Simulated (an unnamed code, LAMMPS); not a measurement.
## Glassy 96B2O3-4CaO (mol %) (117 atoms): a single point

Aim: energy, forces, charges and density of states of glassy 96B2O3-4CaO (mol %) (117 atoms) at a fixed geometry.

Program: the unnamed code. Level of theory: Kohn-Sham DFT, PBE, PAW (set soft_2), plane waves. Results are calculated unless marked as measured.

## Step 1: The structure

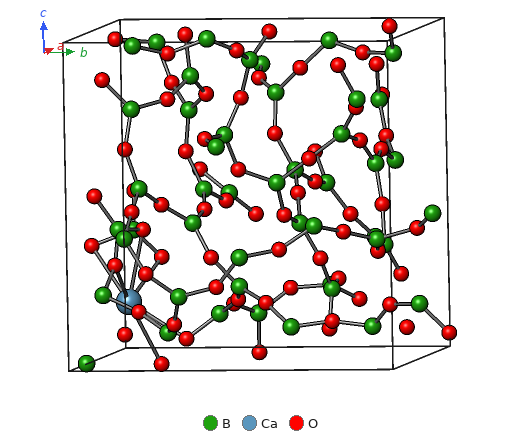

The starting structure, seen slightly off an axis (boron green, calcium blue, oxygen red). Bonds to atoms that aren't drawn are left out. Some periodic images of atoms are drawn too.

The cell holds 117 atoms: 46 B, 1 Ca and 70 O. Its edges and angles: a = 11.001 Å, b = 11.001 Å, c = 11.001 Å, α = 90.0°, β = 90.0°, γ = 90.0°. 117 atoms (46 B, 1 Ca, 70 O) placed at random at 1.97 g/cm³, melted at 3000 K for 20 ps at fixed volume with the Buckingham and Coulomb pair potential of Guillot and Sator (Geochim. Cosmochim. Acta 71, 1249 (2007)) with the boron terms of Wang et al. (J. Non-Cryst. Solids 498, 294 (2018)). Quenched from 3000 K to 300 K at 100 K/ps and fixed volume, held 10 ps at zero pressure, then minimised at fixed cell.

Before any run, some limits are plain. The quench rate of 100 K/ps is many orders above laboratory rates, so the cell is likely richer in defects and strain than a real sample. The starting topology of bonds comes from the classical model, and needn't be the one that DFT or experiment would give. The Brillouin zone is sampled at Γ only, in a cell whose shortest periodic width is 11 Å.

## Step 2: How the cell was made

A classical potential supplies the starting structure, since it reaches far longer times than DFT.

This step: classical MD, Buckingham and Coulomb pair potential of Guillot and Sator (Geochim. Cosmochim. Acta 71, 1249 (2007)) with the boron terms of Wang et al. (J. Non-Cryst. Solids 498, 294 (2018)) (LAMMPS 22 Jul 2025 - Update 4).

The input, in.lmp:

```
# melt-quench of B46Ca1O70
units metal
atom_style charge
boundary p p p
region box block 0 11.1882 0 11.1882 0 11.1882
create_box 3 box
mass 1 10.8100   # B
mass 2 40.0780   # Ca
mass 3 15.9990   # O
create_atoms 1 random 46 714032 NULL overlap 1.5 maxtry 2000
create_atoms 2 random 1 714039 NULL overlap 1.5 maxtry 2000
create_atoms 3 random 70 714046 NULL overlap 1.5 maxtry 2000
pair_style buck/coul/long 9.0
pair_coeff * * 0.0 1.0 0.0
pair_coeff 1 3 206941.81 0.124 35.0018   # B-O
pair_coeff 2 3 155667.70 0.178 42.2597   # Ca-O
pair_coeff 3 3 9022.79 0.265 85.0921   # O-O
pair_coeff 1 1 484.40 0.35 0.0   # B-B
set type 1 charge 1.4175
set type 2 charge 0.945
set type 3 charge -0.945
kspace_style pppm 1.0e-4
neigh_modify delay 0 every 1 check yes
thermo_style custom step time temp pe press density
thermo_modify norm yes
timestep 0.001
thermo 100
min_style cg
minimize 1e-4 1e-4 200 2000
reset_timestep 0
velocity all create 3000 714033 mom yes dist gaussian
fix lim all nve/limit 0.05
fix lan all langevin 3000 3000 0.1 714034 zero yes
thermo 500
# [... 11 lines left out ...]
thermo 3333
fix md all npt temp 300 300 0.1 iso 0 0 1
run 10000 post no
unfix md
thermo 100
min_style cg
minimize 0 1e-3 2000 20000
write_dump all custom glass.dump id type xs ys zs modify sort id
```

On the command line:

```bash
> lmp -in in.lmp -log none -nocite
```

Numbers of over 12 decimals in the logs are rounded to 6 here.

The program printed:

```text
LAMMPS (22 Jul 2025 - Update 4)
Created orthogonal box = (0 0 0) to (11.1882 11.1882 11.1882)
Created 46 atoms
Created 1 atoms
Created 70 atoms
PPPM initialization ...
  G vector (1/distance) = 0.32344326
  grid = 9 9 9
  estimated relative force accuracy = 7.5586921e-05
   Step          Time           Temp          PotEng         Press         Density
         0   0              0              1.373413       1411970.7      1.9649936
       100   0.1            0             -11.450957     -28704.944      1.9649936
       127   0.127          0             -11.527795     -17627.128      1.9649936
127 steps with 117 atoms
[... 39 lines left out ...]
     56661   56.661         289.86326     -11.747768     -22223.402      2.0537141
     58000   58             308.2236      -11.747478      8465.954       2.0672518
10000 steps with 117 atoms
   Step          Time           Temp          PotEng         Press         Density
     58000   58             308.2236      -11.747478      8465.7358      2.0672518
     58089   58.089         308.2236      -11.782993      1308.2102      2.0672518
89 steps with 117 atoms
Minimization stats:
  Stopping criterion = linesearch alpha is zero
  Energy initial, next-to-last, final =
     -11.7474778591974  -11.7829933257243  -11.7829933257243
  Force two-norm initial, final = 23.978122 0.13414737
  Iterations, force evaluations = 89 211
```

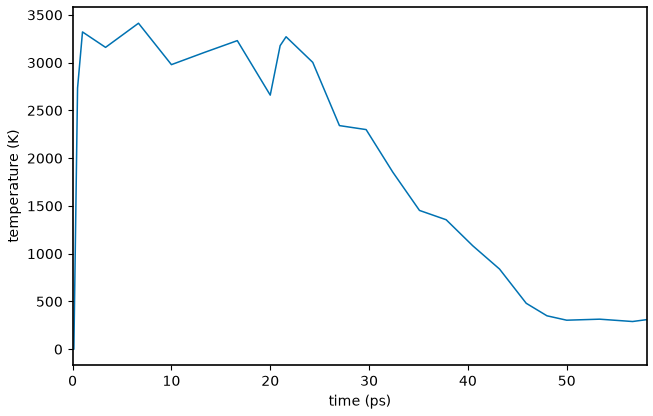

Temperature against time.

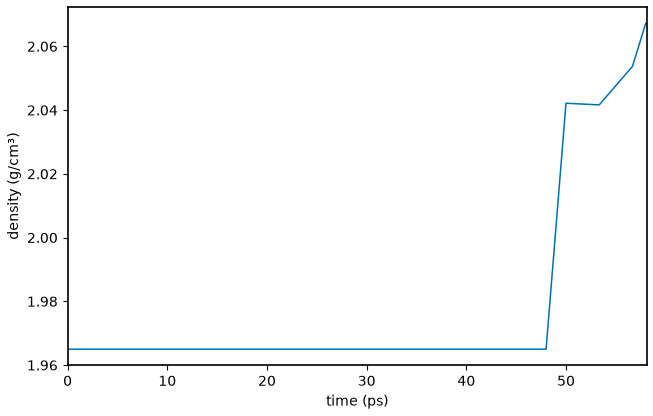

Density against time.

## Step 3: Plane-wave single point

One self-consistent run at the given positions yields energy and forces.

The input, input.yaml:

```yaml
crystal:
  lattice:
    - [11.00059, 0.0, 0.0]
    - [0.0, 11.00059, 0.0]
    - [0.0, 0.0, 11.00059]
  atoms:
    - { symbol: B, position: [0.38523, 0.74801, 0.22004] }
    - { symbol: B, position: [0.96116, 0.296, 0.6138] }
    - { symbol: B, position: [0.48714, 0.63511, 0.41317] }
    - { symbol: B, position: [0.78674, 0.43648, 0.88993] }
    - { symbol: B, position: [0.63058, 0.11458, 0.50997] }
    - { symbol: B, position: [0.28438, 0.4183, 0.15328] }
    - { symbol: B, position: [0.0639, 0.60021, 0.92767] }
    - { symbol: B, position: [0.74069, 0.36172, 0.66504] }
    - { symbol: B, position: [0.962, 0.27357, 0.94232] }
    - { symbol: B, position: [0.81173, 0.81301, 0.34026] }
    - { symbol: B, position: [0.43261, 0.74522, 0.97263] }
    - { symbol: B, position: [0.93806, 0.36579, 0.27766] }
    - { symbol: B, position: [0.52906, 0.86411, 0.59067] }
    - { symbol: B, position: [0.71968, 0.72661, 0.66751] }
    - { symbol: B, position: [0.9994, 0.9532, 0.40446] }
    - { symbol: B, position: [0.97837, 0.91162, 0.13125] }
    - { symbol: B, position: [0.27167, 0.00695, 0.00444] }
    - { symbol: B, position: [0.29067, 0.10905, 0.41028] }
    - { symbol: B, position: [0.94277, 0.7364, 0.75753] }
    - { symbol: B, position: [0.57127, 0.2067, 0.07613] }
    - { symbol: B, position: [0.93753, 0.5973, 0.37261] }
    - { symbol: B, position: [0.79658, 0.20174, 0.16891] }
    - { symbol: B, position: [0.09788, 0.78797, 0.56324] }
    - { symbol: B, position: [0.60924, 0.09912, 0.75372] }
    - { symbol: B, position: [0.42338, 0.03517, 0.20096] }
    - { symbol: B, position: [0.57265, 0.8794, 0.34034] }
    - { symbol: B, position: [0.31156, 0.96334, 0.61575] }
    - { symbol: B, position: [0.09478, 0.57175, 0.16771] }
    - { symbol: B, position: [0.06893, 0.19493, 0.4248] }
    - { symbol: B, position: [0.30734, 0.65458, 0.58726] }
    - { symbol: B, position: [0.28788, 0.37573, 0.5321] }
    - { symbol: B, position: [0.14554, 0.78774, 0.2492] }
    - { symbol: B, position: [0.49737, 0.30277, 0.41427] }
    - { symbol: B, position: [0.51349, 0.30032, 0.86118] }
    - { symbol: B, position: [0.1956, 0.25464, 0.98598] }
    - { symbol: B, position: [0.28909, 0.6025, 0.82523] }
    - { symbol: B, position: [0.80414, 0.03513, 0.34558] }
    - { symbol: B, position: [0.16126, 0.94401, 0.81078] }
    - { symbol: B, position: [0.97542, 0.04136, 0.92122] }
    - { symbol: B, position: [0.76676, 0.80324, 0.07841] }
    - { symbol: B, position: [0.68993, 0.56571, 0.08296] }
    - { symbol: B, position: [0.5222, 0.43812, 0.21875] }
    - { symbol: B, position: [0.614, 0.90942, 0.92008] }
    - { symbol: B, position: [0.67091, 0.53267, 0.52365] }
    - { symbol: B, position: [0.07675, 0.49121, 0.53476] }
    - { symbol: B, position: [0.2995, 0.3317, 0.77275] }
    - { symbol: Ca, position: [0.14958, 0.16278, 0.19962] }
    - { symbol: O, position: [0.62569, 0.07446, 0.6303] }
    - { symbol: O, position: [0.1805, 0.4814, 0.1908] }
    - { symbol: O, position: [0.86503, 0.70084, 0.35957] }
    - { symbol: O, position: [0.40727, 0.64425, 0.51099] }
    - { symbol: O, position: [0.72323, 0.07461, 0.43299] }
    - { symbol: O, position: [0.81841, 0.75493, 0.74123] }
    - { symbol: O, position: [0.61516, 0.00983, 0.84301] }
    - { symbol: O, position: [0.49745, 0.13092, 0.14474] }
    - { symbol: O, position: [0.54448, 0.87981, 0.46493] }
    - { symbol: O, position: [0.40938, 0.73378, 0.09675] }
    - { symbol: O, position: [0.01518, 0.29035, 0.34591] }
    - { symbol: O, position: [0.41607, 0.36527, 0.81277] }
    - { symbol: O, position: [0.01117, 0.41382, 0.6121] }
    - { symbol: O, position: [0.82076, 0.09703, 0.23731] }
    - { symbol: O, position: [0.98592, 0.67254, 0.85836] }
    - { symbol: O, position: [0.21769, 0.29511, 0.86186] }
    - { symbol: O, position: [0.17766, 0.57132, 0.87811] }
    - { symbol: O, position: [0.06519, 0.27501, 0.01616] }
    - { symbol: O, position: [0.27935, 0.3236, 0.64825] }
    - { symbol: O, position: [0.03993, 0.97495, 0.83404] }
    - { symbol: O, position: [0.34378, 0.08738, 0.29738] }
    - { symbol: O, position: [0.30282, 0.59527, 0.6994] }
    - { symbol: O, position: [0.21421, 0.95397, 0.6966] }
    - { symbol: O, position: [0.87558, 0.92664, 0.36899] }
    - { symbol: O, position: [0.50174, 0.94143, 0.25602] }
    - { symbol: O, position: [0.98564, 0.00038, 0.0418] }
    - { symbol: O, position: [0.46441, 0.69971, 0.30709] }
    - { symbol: O, position: [0.01303, 0.58365, 0.47508] }
    - { symbol: O, position: [0.08865, 0.67352, 0.24435] }
    - { symbol: O, position: [0.54548, 0.19814, 0.46726] }
    - { symbol: O, position: [0.20198, 0.20083, 0.41603] }
    [... 33 atom lines left out ...]
    - { symbol: O, position: [0.26708, 0.31749, 0.07861] }
    - { symbol: O, position: [0.54561, 0.34814, 0.30581] }
    - { symbol: O, position: [0.21196, 0.73299, 0.5584] }
    - { symbol: O, position: [0.02273, 0.20801, 0.54739] }
    - { symbol: O, position: [0.69715, 0.20369, 0.09207] }
    - { symbol: O, position: [0.57498, 0.21719, 0.78638] }
kpoints:
  mp_grid: { grid: [1, 1, 1] }
hamiltonian:
  xc: pbe
scf:
  occupations: { method: fixed }
output:
  forces: true
  stress: true
  populations: true
  dos:
    method: { smearing: { sigma: 0.1 } }
    de: 0.1
    projected: { site_lists: { B: [B], Ca: [Ca], O: [O] } }
  eigenvalues: true
  write_density: true
  write_potential: true
  volumetric_format: npy
```

On the command line:

```bash
> dft run input.yaml --threads 8 --pin off --max-ram 15872MiB --backend cpu --events-out ev --progress --plain --runs-dir out
```

The program printed:

```text
Engine: dft, x86_64-unknown-linux-gnu
Pseudopotentials: kind: paw
Pseudopotential: B, paw, valence charge 3, recommended cutoff 420 eV (normal), B.paw
Pseudopotential: Ca, paw, valence charge 10, recommended cutoff 420 eV (normal), Ca.paw
Pseudopotential: O, paw, valence charge 6, recommended cutoff 420 eV (normal), O.paw
[... 5 lines on functional and potentials left out ...]
Crystal: 117 atoms, lattice volume = 1331.214 Å³
Basis set: ecut = 420 eV, 25821 PW (Γ), exchange–correlation on 150×150×150 points (8 copies of the dense FFT grid, shifted against one another)
Bands: 401, of which v1, the nominal top of the filled ones, is band 284 counted from 1 (283 counted from 0)
Symmetry: 1 space group operations
Space group: P1 (ITA 1), of the structure as read, at distance tolerance 1.1e-4 Å
k-points: 1
[... 7 lines on functional and potentials left out ...]
Initial density: superposition of atomic densities (neutral atoms: chi_scale 0, normalization atom), corrected by the library's trained network
Initial wavefunctions: pseudopotential atomic-orbital guess
Functional: x = pbe(κ = 0.804, μ = 0.219515), c = pbe(β = 0.066725)
SCF iter   1: F=—  HF=-48796.415096 eV  |F-HF|=—  |Δ(HF+E_count)|=         —  Δρ=4.45e-3  dr2=2.87e-1  ethr=1.77e-3  ⟨swp⟩=6.0  Hψ=1434  notcnv=0  defer=112
preconditioner: auto → Resta (q_TF=auto, 2.367 Å⁻¹)  ε∞=3.1  [insulator: Δε(μ)=4.124 eV  Ē_g=16.816 eV  n_scr=304 (ndim 8)  ℏωp=24.2 eV  f_vac=0.173  ε∞_Penn≈3.1]
SCF iter   2: F=—  HF=-48796.385610 eV  |F-HF|=—  |Δ(HF+E_count)|=   2.95e-2  Δρ=2.11e-3  dr2=5.25e-2  ethr=5.06e-5  ⟨swp⟩=3.0  Hψ=643  notcnv=0  defer=115
SCF iter   3: F=—  HF=-48796.386786 eV  |F-HF|=—  |Δ(HF+E_count)|=   1.18e-3  Δρ=8.49e-4  dr2=1.25e-2  ethr=9.25e-6  ⟨swp⟩=4.0  Hψ=508  notcnv=0  defer=115
SCF iter   4: F=—  HF=-48796.385868 eV  |F-HF|=—  |Δ(HF+E_count)|=   9.18e-4  Δρ=2.39e-4  dr2=8.64e-4  ethr=2.20e-6  ⟨swp⟩=3.0  Hψ=507  notcnv=0  defer=115
SCF iter   5: F=—  HF=-48796.385936 eV  |F-HF|=—  |Δ(HF+E_count)|=   6.81e-5  Δρ=1.36e-4  dr2=1.94e-4  ethr=1.52e-7  ⟨swp⟩=2.0  Hψ=576  notcnv=0  defer=115
SCF iter   6: F=—  HF=-48796.385944 eV  |F-HF|=—  |Δ(HF+E_count)|=   8.11e-6  Δρ=3.49e-5  dr2=1.45e-5  ethr=3.42e-8  ⟨swp⟩=2.0  Hψ=576  notcnv=0  defer=115
SCF iter   7: F=—  HF=-48796.383505 eV  |F-HF|=—  |Δ(HF+E_count)|=   2.44e-3  Δρ=1.48e-5  dr2=2.50e-6  ethr=2.56e-9  ⟨swp⟩=2.0  Hψ=682  notcnv=0  defer=115
SCF iter   8: F=—  HF=-48796.383506 eV  |F-HF|=—  |Δ(HF+E_count)|=   2.94e-7  Δρ=5.39e-6  dr2=3.22e-7  ethr=4.39e-10  ⟨swp⟩=3.0  Hψ=578  notcnv=0  defer=115
SCF iter   9: F=-48796.383506 eV  HF=-48796.383506 eV  |F-HF|=1.23e-8  |Δ(HF+E_count)|=   1.13e-7  Δρ=1.44e-6  dr2=2.98e-8  ethr=1.76e-11  ⟨swp⟩=25.0  Hψ=4126  notcnv=0
SCF 1 converged in 9 iterations: F = -48796.383506 eV  dr2 = 2.98e-8
  greatest PAW one-centre occupation: 0.995 electrons in one spin orbital (limit 2), on the Ca atom at site 46 (counted from 0), in its partial waves of l = 0
SCF converged after 9 iterations
Free energy (F): -48796.383506 eV
Harris-Foulkes:  -48796.383506 eV  (|F-HF|=1.23e-8)
Internal energy: -48796.383506 eV  (E = F + TS)
E sigma→0 (E₀):  -48796.383506 eV
Fermi energy:    2.348866 eV
--- Per-component energies (eV) ---
  E_band       = -3556.982215
  E_kinetic    = 14759.503616
  E_local      = -40603.024147  (includes V_loc(G=0)·N_el)
  E_nonlocal   = 3958.428003
  E_hartree    = 14738.304398
  E_xc         = -6683.027029
  E_vxc        = -8386.141529  (∫ρ·V_xc dr)
  E_paw        = -15603.336260  (= ΣΔE_a)
  E_vpaw       = -2762.538918  (= ΣTr[D̂ρ^β])
  E_aug_tail   = 0.179522  (compensation charges beyond the density's cutoff)
  E_ewald      = -19363.411610
  E_smearing   = -0.000000  (= −TS)
  E_closure    = 0.000000  (closes the sum)
  Σ components = -48796.383506   (vs F -48796.383506, Δ=0.00e0)
--- Forces (eV/Å), atoms counted from 1 ---
  atom   1  B     -0.61123206    -0.58567838    -0.79258953
  atom   2  B      0.31004085     0.60483251    -2.71753264
  atom   3  B     -0.79622783     0.54729081     0.95730478
  atom   4  B     -0.12974130    -1.06803034     0.27767298
  atom   5  B     -0.57646586     1.25160704     0.03972381
  atom   6  B     -0.14010476    -0.31317981    -1.12287908
  atom   7  B      1.80056156     1.02561503    -0.02875949
  atom   8  B      2.54094555     1.62371596     0.58164577
  atom   9  B      0.53792802    -0.34758757     0.09995628
  atom  10  B     -1.64625584    -2.20558047    -0.08625266
  atom  11  B     -0.16858868     0.12345311     0.35786354
  atom  12  B      0.17705732    -1.54632542     1.58142856
  atom  13  B      0.08894764    -0.40347402    -1.36050031
  atom  14  B     -0.12437238    -0.11433277    -1.53670293
[...]
atom 116  O      1.68781695     0.42658136     0.59395669
  atom 117  O      0.46170997    -0.44877633    -0.91995380
  max |Σ_I F_I| component: 9.00e-6 eV/Å
--- Stress (GPa, compression-positive) ---
       -9.270716       2.764065      -0.290750
        2.764060      -7.084609       3.062371
       -0.290767       3.062366      -9.812869
  P = ⅓ Tr σ = -8.7227 GPa (-87.227 kbar)
--- Band table (eV) ---
  k-point 0: bands = ["-37.3244", "-21.2703", "-19.0150", "-18.9055", [... 385 levels ...], "13.5719", "13.6149", "13.6305", "13.6742", "13.7243", "13.7848", "13.8125", "13.8601", "13.8902", "13.9650", "13.9994", "14.0164"]
--- Löwdin populations: 117 sites ---
  site symbol       q [e]
     0      B      2.3116
     1      B      2.3214
     2      B      2.3277
[...]
116      O      6.4027
  spilling = 0.008959 (of n_electrons = 568.000000)
```

It took 5.1 s on 8 threads of AMD EPYC 9R45, shared host; peak memory 1.9 GiB.

Reading the cycles: dr2 is the Hartree energy of the density residual (eV), the measure of convergence; HF is the Harris–Foulkes estimate of the energy, which meets the free energy F at convergence.

Numbers from this run:

- free energy: -48796.3835 eV
- free energy per atom: -417.0631 eV/atom
- SCF cycles: 9
- pressure: -8.723 GPa
- r.m.s. force component: 0.8697 eV/Å
- longest force: 4.278 eV/Å
- Fermi energy: 2.349 eV
- gap (highest filled to lowest empty level): 3.876 eV
- spilling of the projection: 0.008959

Neighbours are counted within 1.83 Å (O-B), 2.83 Å (O-Ca).

Length of the force by element and coordination:

| element | coordination | atoms | mean length of the force (eV/Å) | spread | least | most |
| --- | --- | --- | --- | --- | --- | --- |
| B | all | 46 | 1.85 | 0.808 | 0.414 | 4.28 |
| B | 3 | 43 | 1.85 | 0.810 | 0.414 | 4.28 |
| B | 4 | 3 | 1.97 | 0.771 | 0.958 | 2.83 |
| Ca | all | 1 | 0.590 | 0 | 0.590 | 0.590 |
| O | all | 70 | 0.895 | 0.545 | 0.112 | 2.70 |
| O | 2 | 62 | 0.834 | 0.482 | 0.112 | 2.16 |
| O | 3 | 8 | 1.37 | 0.741 | 0.325 | 2.70 |

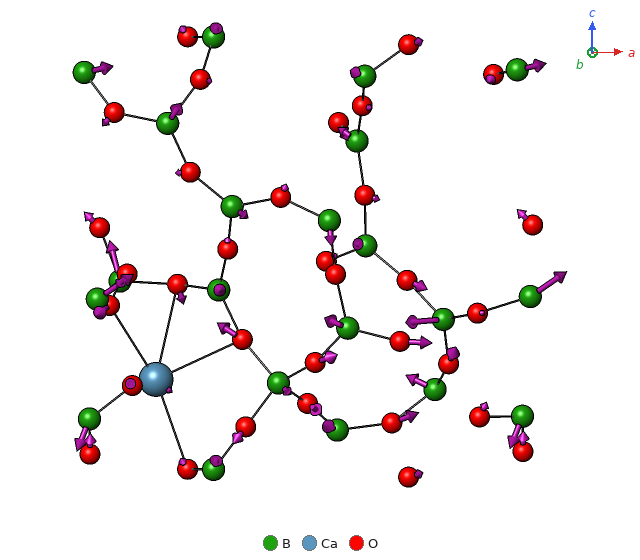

Forces as arrows; the longest in the cell is 4.28 eV/Å. Drawn is a slice 4 Å thick, seen along the normal of the ac plane. Bonds to atoms that aren't drawn are left out.

Löwdin charges by element and coordination (they lack the spilled electrons, 0.043 e an atom on average):

| element | coordination | atoms | mean charge (e) | spread | least | most |
| --- | --- | --- | --- | --- | --- | --- |
| B | all | 46 | 0.669 | 0.0343 | 0.557 | 0.714 |
| B | 3 | 43 | 0.676 | 0.024 | 0.589 | 0.714 |
| B | 4 | 3 | 0.576 | 0.0225 | 0.557 | 0.608 |
| Ca | all | 1 | 1.85 | 0 | 1.85 | 1.85 |
| O | all | 70 | -0.393 | 0.0368 | -0.512 | -0.267 |
| O | 2 | 62 | -0.386 | 0.0184 | -0.434 | -0.343 |
| O | 3 | 8 | -0.453 | 0.0723 | -0.512 | -0.267 |

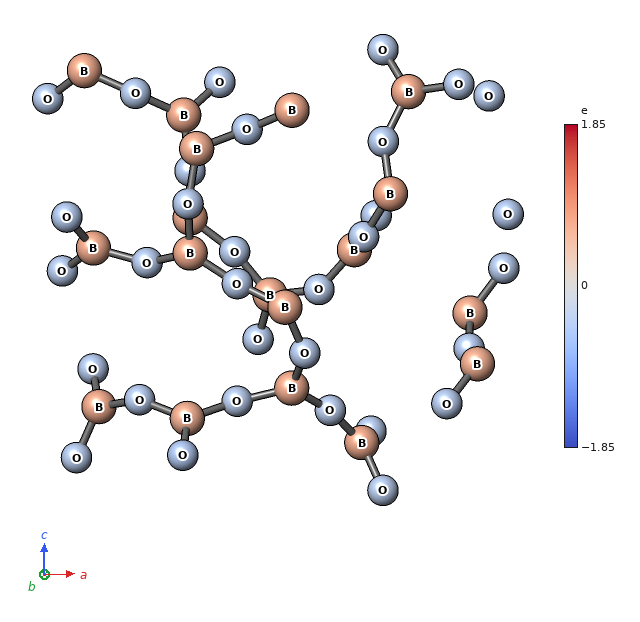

Atoms coloured by Löwdin charge. Drawn is a slice 4 Å thick, seen along the normal of the ac plane. Bonds to atoms that aren't drawn are left out.

Density of states as counts of states in windows of 1 eV (from the Fermi level), total and the larger projections:

| from (eV) | to (eV) | total | O p | B p |
| --- | --- | --- | --- | --- |
| -18 | -17 | 9.9 | 0.1 | 2.4 |
| -17 | -12 | 0.0 | 0.0 | 0.0 |
| -12 | -11 | 4.0 | 2.8 | 0.4 |
| -11 | -10 | 15.0 | 10.8 | 0.9 |
| -10 | -9 | 27.2 | 19.2 | 2.9 |
| -9 | -8 | 31.9 | 22.0 | 6.3 |
| -8 | -7 | 48.3 | 32.8 | 13.5 |
| -7 | -6 | 18.7 | 12.7 | 5.4 |
| -6 | -5 | 17.3 | 11.9 | 4.9 |
| -5 | -4 | 36.2 | 26.9 | 7.8 |
| -4 | -3 | 55.0 | 46.0 | 6.6 |
| -3 | -2 | 74.0 | 68.4 | 3.4 |
| -2 | -1 | 64.6 | 62.1 | 1.3 |
| -1 | 0 | 26.4 | 25.5 | 0.5 |
| 0 | 1 | 1.3 | 1.2 | 0.0 |
| 1 | 3 | 0.0 | 0.0 | 0.0 |
| 3 | 4 | 1.9 | 0.3 | 1.4 |
| 4 | 5 | 17.3 | 2.3 | 12.2 |

With fixed occupations the program's Fermi level is the highest filled level; weight inside the gap is the broadening of levels at its edges.

Between -26 and -18 eV lie 136 more states.

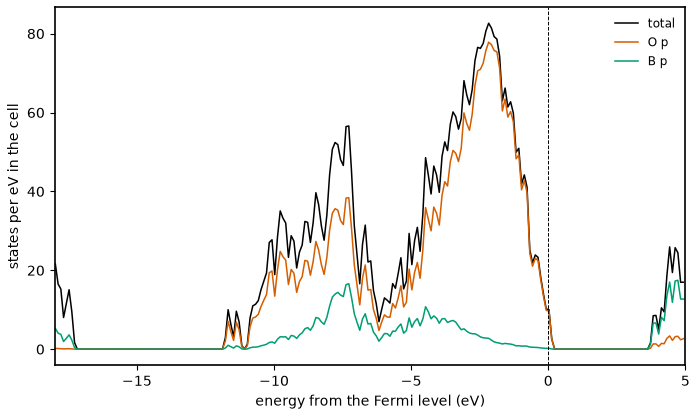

Total and projected density of states, with the broadening of the input.

The levels nearest the highest filled one (over half full), pooled over k-points and spins:

| level less the highest filled one (eV) | occupation |
| --- | --- |
| -0.570 | 2 |
| -0.439 | 2 |
| -0.418 | 2 |
| -0.297 | 2 |
| -0.187 | 2 |
| 0 | 2 |
| 3.88 | 0 |
| 4.14 | 0 |
| 4.34 | 0 |
| 4.41 | 0 |
| 4.46 | 0 |
| 4.61 | 0 |

[end of part 1 of 2]

[Logs are printed without paths, hosts, clocks, repeated set-up lines and the standing remarks that a program may print on its own settings, such as how far it seeks lower states.]

[Hosts, paths, dates, database ids (printed as entryN), source tags and the programs' standing remarks are cut or masked in the printed files.]
